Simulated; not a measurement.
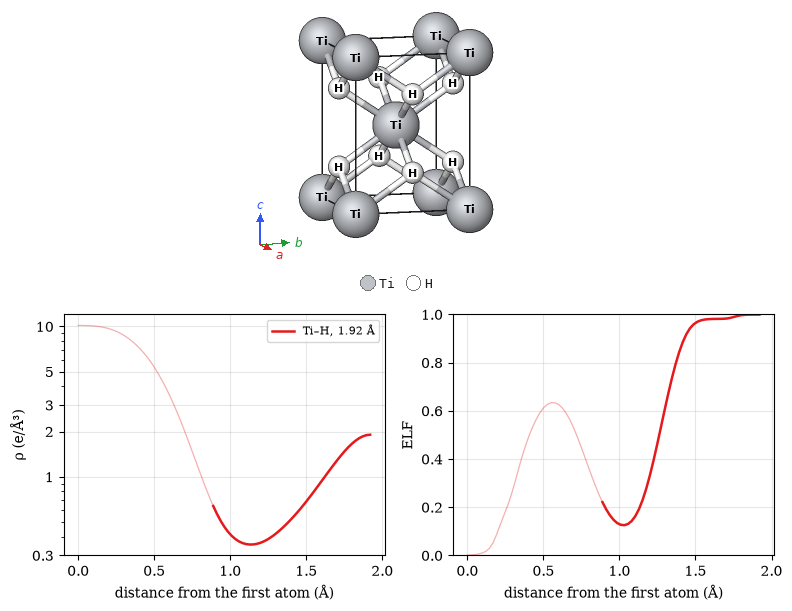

Figure 1: TiH₂. Valence electron density and electron localisation function along straight lines between neighbouring atoms. Thin, pale parts lie inside the atomic spheres. The structure is drawn too.

Space group I4/mmm; computed pressure about −9 GPa in this cell; computed without spin polarisation.

Method: DFT LDA, scalar-relativistic, plane waves, PAW.

The density is the valence pseudo-density of a PAW calculation; it isn't the true density close to the nuclei.

> What can be read from the curves?

Ti–H (1.92 Å): ρ is about 0.47 e/Å³ halfway; the ELF climbs to about 1 towards the hydrogen.

Run time: the LDA single point behind this (3 atoms in its input) took 5.3 s of wall time on 8 threads of Arm Neoverse V1, with a peak memory of 0.77 GiB. The host was shared, and the program was a development build.
